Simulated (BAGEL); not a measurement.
# HCN (hydrogen cyanide) at NEVPT2(10,9)/6-31G(d) (density fitting with cc-pvqz-jkfit, spherical functions)

Aim: the vertical singlet–triplet gap of HCN (hydrogen cyanide) at NEVPT2(10,9)/6-31G* (density fitting with cc-pvqz-jkfit, spherical functions), from 2 runs. 

The calculation is run with BAGEL 1.2.2.

2 further runs of the same task are left out: 2 set aside as unsound or not needed. Runs told in other sessions of the task aren't counted.

**What is known from experiment.**

In solid argon at 5 K, infrared absorption places the bend of HCN at 720.9 ± 0.2 cm⁻¹, the C–N stretch of the isolated molecule at 2093.1 cm⁻¹ and the C–H stretch at 3305.5 ± 0.2 cm⁻¹ [3]. Gaseous HCN formed by 193 nm photolysis of methyl cyanoformate emits near 700 cm⁻¹ (bend), 1410 cm⁻¹ (bend overtone) and 3310 cm⁻¹ (C–H stretch), bands that emerge only after spectral reconstruction [1]. The two C–H positions agree within the 12 cm⁻¹ resolution of the emission spectra. The difference in the bend is no measure of the matrix shift, as the emission band lies at the edge of the detected range and the gas-phase fundamental is roughly 710 cm⁻¹. A harmonic calculation should place the C–H stretch roughly 130 cm⁻¹ above the observed fundamental. In circumstellar gas around V4334 Sgr, low-resolution absorption features at 14.03 and 14.14 µm are assigned to the 2ν₂–ν₂ hot band of H¹²CN and the Q branch of H¹³CN [2].

For HCN in a large excess of solid NH₃, isothermal infrared kinetics between 60 and 105 K give an Arrhenius activation energy of 2.7 ± 0.4 kJ/mol for the formation of NH₄⁺CN⁻, with a prefactor of only 0.016 s⁻¹ [4]. So small a prefactor suggests an effective energy for the ice, not the barrier of an elementary gas-phase step.

Sources

[1] "Predissociation of methyl cyanoformate: The HCN and HNC channels" (2016, arXiv:1606.06230)
[2] "The infrared view of dust and molecules around V4334 Sgr (Sakurai's Object): a 20-year retrospective" (2020, arXiv:2002.00907)
[3] "Cyanides, Isocyanides, and Hydrides of Zn, Cd and Hg from Metal Atom and HCN Reactions: Matrix Infrared Spectra and Electronic Structure Calculations" (2021, doi:10.1002/cphc.202100011)
[4] "The thermal reactivity of HCN and NH3 in interstellar ice analogues" (2012, arXiv:1210.7066)

This is context; the session makes no direct comparison.

### Step 1. The structure to begin with

HCN: 3 atoms, total charge 0, spin state singlet. As SMILES, `C#N`. The coordinates come from a PBE0-D4/def2-TZVP relaxation.

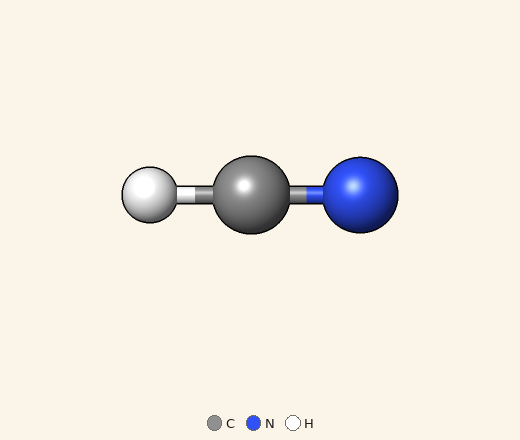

Viewed from a chosen angle; carbon grey, nitrogen blue, hydrogen white.

### Step 2. The energy at NEVPT2(10,9)/6-31G(d) (density fitting with cc-pvqz-jkfit, spherical functions)

Input file nevpt2.json:

```json
{ "bagel" : [

{
  "title" : "molecule",
  "basis" : "6-31gs.json",
  "df_basis" : "cc-pvqz-jkfit",
  "angstrom" : true,
  "geometry" : [
    { "atom" : "C", "xyz" : [   -0.005600,   -0.024400,   -0.005600 ] },
    { "atom" : "N", "xyz" : [    0.252000,    1.061000,    0.255200 ] },
    { "atom" : "H", "xyz" : [   -0.246400,   -1.036600,   -0.249500 ] }
  ]
},
{
  "title" : "hf"
},
{
  "title" : "nevpt2",
  "nstate" : 1,
  "nact" : 9,
  "nclosed" : 2,
  "maxiter" : 200,
  "natocc" : true,
  "ncore" : 2
},
{
  "title" : "print",
  "file" : "orbitals.molden",
  "orbitals" : true
}

]}
```

The basis set 6-31G* is read from a file made from the Basis Set Exchange's data (not shown).

The run is started by

```bash
$ BAGEL_NUM_THREADS=1 BAGEL nevpt2.json > nevpt2.out
```

The program printed:

```text
* using 1 threads per process

  ===============================================================
  ===============================================================

  *** Geometry ***

  { "atom" : "C", "xyz" : [     -0.010582,     -0.046109,     -0.010582 ] },
  { "atom" : "N", "xyz" : [      0.476211,      2.004999,      0.482258 ] },
  { "atom" : "H", "xyz" : [     -0.465629,     -1.958890,     -0.471487 ] },

  Number of auxiliary basis functions:      263

  Since a DF basis is specified, we compute 2- and 3-index integrals:
    o Being stored without compression. Storage requirement is 0.002 GB

  Number of basis functions:       30
  Number of electrons      :       14

    * METHOD: MOLECULE                             0.04

  *** RHF ***

  === Nuclear Repulsion ===
    24.0441685740

      * DIIS with orbital gradients will be used.

  === RHF iteration (6-31gs.json) ===
      0        -92.73151811          0.04822199           0.00
      1        -92.77885286          0.04163692           0.00
      2        -92.87260223          0.00379558           0.00
      3        -92.87388085          0.00095732           0.00
      4        -92.87397077          0.00026188           0.00
      5        -92.87398100          0.00005247           0.00
      6        -92.87398121          0.00000619           0.00
      7        -92.87398122          0.00000170           0.00
      8        -92.87398122          0.00000032           0.00
      9        -92.87398122          0.00000005           0.00
     10        -92.87398122          0.00000001           0.00
     11        -92.87398122          0.00000000           0.00
    * SCF iteration converged.

    * Permanent dipole moment:
           (    0.285957,     1.203651,     0.289565) a.u.

    * METHOD: HF                                   0.07

    * freezing 2 orbitals
  ---------------------------
      CASSCF calculation
  ---------------------------

    * nstate   :      1
    * nclosed  :      2
    * nact     :      9
    * nvirt    :     19
  === CASSCF iteration (6-31gs.json) ===

    * Using the second-order algorithm

      0  0       -92.94722981     9.84e-03      0.23

      1  0       -92.99813106     3.98e-03      0.18

      2  0       -93.01499949     1.86e-03      0.17

      3  0       -93.02032526     1.20e-03      0.18

      4  0       -93.02183209     7.66e-04      0.18

      5  0       -93.02218738     4.16e-04      0.18

      6  0       -93.02225542     2.00e-04      0.17

      7  0       -93.02226738     8.84e-05      0.17

      8  0       -93.02226942     3.76e-05      0.18

      9  0       -93.02226977     1.57e-05      0.18

     10  0       -93.02226983     6.47e-06      0.18

     11  0       -93.02226984     2.66e-06      0.17

     12  0       -93.02226984     1.09e-06      0.17

     13  0       -93.02226984     4.49e-07      0.17

     14  0       -93.02226984     1.85e-07      0.18

     15  0       -93.02226984     7.58e-08      0.17

     16  0       -93.02226984     3.11e-08      0.18

     17  0       -93.02226984     1.28e-08      0.17

     18  0       -93.02226984     5.26e-09      0.17

    * Second-order optimization converged. *

     guess   0:   closed 11111....            open .........

  === FCI iteration ===

      0  0       -92.87115082     4.53e-03      0.01
      1  0       -93.00007596     1.87e-03      0.01
      2  0       -93.01979231     6.45e-04      0.01
      3  0       -93.02209029     1.95e-04      0.01
      4  0       -93.02224196     7.44e-05      0.01
      5  0       -93.02226623     2.55e-05      0.01
      6  0       -93.02226917     1.04e-05      0.01
      7  0       -93.02226972     4.23e-06      0.01
      8  0       -93.02226982     2.03e-06      0.01
      9  0       -93.02226984     7.90e-07      0.01
     10  0       -93.02226984     2.75e-07      0.01
     11  0       -93.02226984     7.88e-08      0.01
     12  0       -93.02226984     2.21e-08      0.01
     13  0       -93.02226984     6.51e-09      0.01
     14  0       -93.02226984     2.13e-09      0.01
     15  0       -93.02226984     6.40e-10      0.01
     16  0       -93.02226984     1.96e-10      0.01
     17  0 *     -93.02226984     6.02e-11      0.01

     * ci vector, state   0, <S^2> = 0.0000
       22222....    -0.9588442085
       2222.2...     0.1207010097
       222.2.2..     0.1207009638
       222baba..     0.0777551717
       222abab..     0.0777551717
       22.22..2.     0.0520157231

  === DF-NEVPT2 calculation ===

    * 3-index integral transformation done
    * assembly done

      NEVPT2 correlation energy:   -0.1239623406      0.02

          (+0)      0.0000000000
          (+0)'     0.0000000000
          (+1)      0.0000000000
          (+1)'     0.0000000000
          (+2)      0.0000000000
          (-1)      0.0000000000
          (-1)'    -0.0609007526
          (-2)     -0.0630615880

      NEVPT2 total energy:        -93.1462321838

    * METHOD: NEVPT2                              33.83

    * METHOD: PRINT                                0.00

  ===============================================================
```

Wall time 34 s (1 thread of Arm Neoverse V1, shared host); peak memory 1.5 GiB.

### Step 3. The triplet

Input file input.json:

```json
{ "bagel": [

{
  "title": "molecule",
  "basis": "6-31gs.json",
  "df_basis": "cc-pvqz-jkfit",
  "angstrom": true,
  "geometry": [
    { "atom": "C", "xyz": [   -0.005600,   -0.024400,   -0.005600 ] },
    { "atom": "N", "xyz": [    0.252000,    1.061000,    0.255200 ] },
    { "atom": "H", "xyz": [   -0.246400,   -1.036600,   -0.249500 ] }
  ]
},
{ "title": "hf" },
{ "title": "casscf", "nstate": 1, "nact": 9, "nclosed": 2, "nspin": 2, "maxiter": 200, "natocc": true },
{ "title": "nevpt2", "nstate": 1, "nact": 9, "nclosed": 2, "nspin": 2, "maxiter": 200, "natocc": true, "ncore": 2 },
{ "title": "print", "file": "orbitals.molden", "orbitals": true }

]}
```

The basis set 6-31G* is read from a file made from the Basis Set Exchange's data (not shown).

The run is started by

```bash
$ BAGEL_NUM_THREADS=1 BAGEL input.json > input.out
```

The program printed:

```text
* using 1 threads per process

  ===============================================================
  ===============================================================

  *** Geometry ***

  { "atom" : "C", "xyz" : [     -0.010582,     -0.046109,     -0.010582 ] },
  { "atom" : "N", "xyz" : [      0.476211,      2.004999,      0.482258 ] },
  { "atom" : "H", "xyz" : [     -0.465629,     -1.958890,     -0.471487 ] },

  Number of auxiliary basis functions:      263

  Since a DF basis is specified, we compute 2- and 3-index integrals:
    o Being stored without compression. Storage requirement is 0.002 GB

  Number of basis functions:       30
  Number of electrons      :       14

    * METHOD: MOLECULE                             0.04

  *** RHF ***

  === Nuclear Repulsion ===
    24.0441685740

      * DIIS with orbital gradients will be used.

  === RHF iteration (6-31gs.json) ===
      0        -92.73151811          0.04822199           0.00
      1        -92.77885286          0.04163692           0.00
      2        -92.87260223          0.00379558           0.00
      3        -92.87388085          0.00095732           0.00
      4        -92.87397077          0.00026188           0.00
      5        -92.87398100          0.00005247           0.00
      6        -92.87398121          0.00000619           0.00
      7        -92.87398122          0.00000170           0.00
      8        -92.87398122          0.00000032           0.00
      9        -92.87398122          0.00000005           0.00
     10        -92.87398122          0.00000001           0.00
     11        -92.87398122          0.00000000           0.00
    * SCF iteration converged.

    * Permanent dipole moment:
           (    0.285957,     1.203651,     0.289565) a.u.

    * METHOD: HF                                   0.07

  ---------------------------
      CASSCF calculation
  ---------------------------

    * nstate   :      1
    * nclosed  :      2
    * nact     :      9
    * nvirt    :     19
  === CASSCF iteration (6-31gs.json) ===

    * Using the second-order algorithm

      0  0       -92.68854450     2.33e-02      0.20

      1  0       -92.73889352     5.10e-03      0.14

      2  0       -92.75457976     1.87e-03      0.15

      3  0       -92.76032780     9.97e-04      0.15

      4  0       -92.76153251     4.61e-04      0.15

      5  0       -92.76169520     1.88e-04      0.15

      6  0       -92.76171502     7.12e-05      0.15

      7  0       -92.76171746     2.58e-05      0.15

      8  0       -92.76171776     9.15e-06      0.15

      9  0       -92.76171780     3.22e-06      0.15

     10  0       -92.76171780     1.13e-06      0.15

     11  0       -92.76171780     4.01e-07      0.15

     12  0       -92.76171780     1.42e-07      0.15

     13  0       -92.76171780     5.07e-08      0.15

     14  0       -92.76171780     1.81e-08      0.15

     15  0       -92.76171780     6.56e-09      0.14

    * Second-order optimization converged. *

     guess   0:   closed 1111.....            open ....11...

  === FCI iteration ===

      0  0       -92.65149525     3.76e-03      0.01
      1  0       -92.73240701     1.42e-03      0.00
      2  0       -92.74864633     9.43e-04      0.00
      3  0       -92.75744455     8.40e-04      0.00
      4  0       -92.76090651     4.46e-04      0.00
      5  0       -92.76160786     1.65e-04      0.00
      6  0       -92.76170345     5.75e-05      0.00
      7  0       -92.76171537     2.26e-05      0.00
      8  0       -92.76171747     8.17e-06      0.00
      9  0       -92.76171777     2.74e-06      0.00
     10  0       -92.76171780     9.58e-07      0.00
     11  0       -92.76171780     3.84e-07      0.00
     12  0       -92.76171780     1.47e-07      0.00
     13  0       -92.76171780     5.05e-08      0.00
     14  0       -92.76171780     1.85e-08      0.00
     15  0       -92.76171780     9.86e-09      0.00
     16  0       -92.76171780     7.96e-09      0.00
     17  0       -92.76171780     6.30e-09      0.00
     18  0       -92.76171780     3.75e-09      0.00
     19  0       -92.76171780     1.60e-09      0.00
    ** throwing out 1 trial vectors **
     20  0       -92.76171780     6.61e-10      0.00
    ** throwing out 1 trial vectors **
     21  0       -92.76171780     2.52e-10      0.00
    ** throwing out 1 trial vectors **
     22  0       -92.76171780     1.19e-10      0.00
    ** throwing out 1 trial vectors **
     23  0 *     -92.76171780     6.04e-11      0.00

     * ci vector, state   0, <S^2> = 2.0000
       2222aa...    -0.6828682451
       222a2.a..    -0.6828653502
       222.aa2..     0.1216094870
       222a.2a..     0.1216091391
       22a22..a.    -0.0664079194

    * METHOD: CASSCF                               2.55

    * freezing 2 orbitals

  === DF-NEVPT2 calculation ===

    * 3-index integral transformation done
    * assembly done

      NEVPT2 correlation energy:   -0.1370489321      0.02

          (+0)      0.0000000000
          (+0)'     0.0000000000
          (+1)      0.0000000000
          (+1)'     0.0000000000
          (+2)      0.0000000000
          (-1)      0.0000000000
          (-1)'    -0.0727452297
          (-2)     -0.0643037023

      NEVPT2 total energy:        -92.8987667366

    * METHOD: NEVPT2                              26.25

    * METHOD: PRINT                                0.00

  ===============================================================
```

Run time: 29 s. Hardware: 1 thread of Arm Neoverse V1, shared host; peak memory 1.4 GiB.

### Step 4. What came out

Level: NEVPT2(10,9)/6-31G* (density fitting with cc-pvqz-jkfit, spherical functions), 2 core orbitals frozen.

| quantity | value |
| --- | --- |
| singlet: total energy | -93.14623 Eh |
| triplet: total energy | -92.89877 Eh |
| vertical energy of the triplet above the singlet | 6.734 eV |

At this shape the triplet lies 6.73 eV (155 kcal/mol) above the singlet.
